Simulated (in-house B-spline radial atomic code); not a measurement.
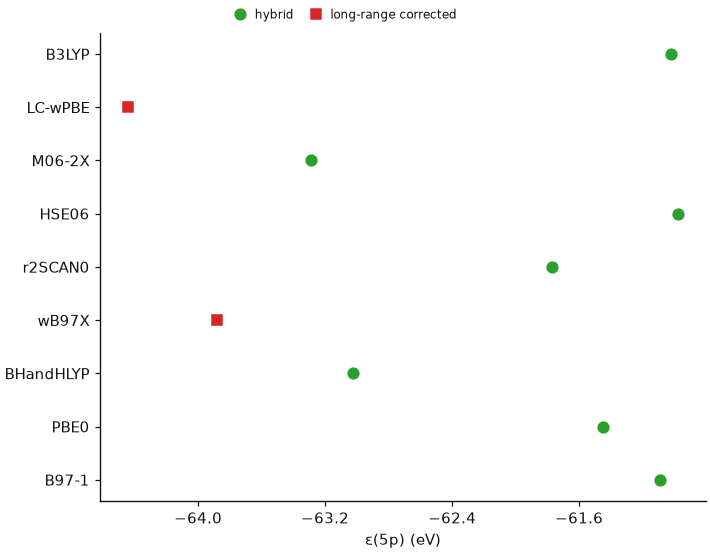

System: the Ce⁴⁺ ion, configuration [Xe]. All runs are non-relativistic, spin-polarised and spherical, computed with an in-house B-spline radial code. The plot shows the eigenvalue (eV) of the 5p orbital by 9 methods.

Rank the methods.

The deepest is LC-wPBE (−64.44) and the shallowest HSE06 (−60.98), a spread of 3.47 eV. In order (eV): LC-wPBE (−64.44), wB97X (−63.88), M06-2X (−63.29), BHandHLYP (−63.03), r2SCAN0 (−61.77), PBE0 (−61.45), B97-1 (−61.09), B3LYP (−61.02), HSE06 (−60.98). The semi-empirical ionisation energy (NIST) is 65.5 eV, and minus the eigenvalue comes closest to it for LC-wPBE.

Time and hardware: 9 timed runs behind this took 0.53 to 2.1 s of wall time each (median 0.7 s), on one thread (processor not recorded).
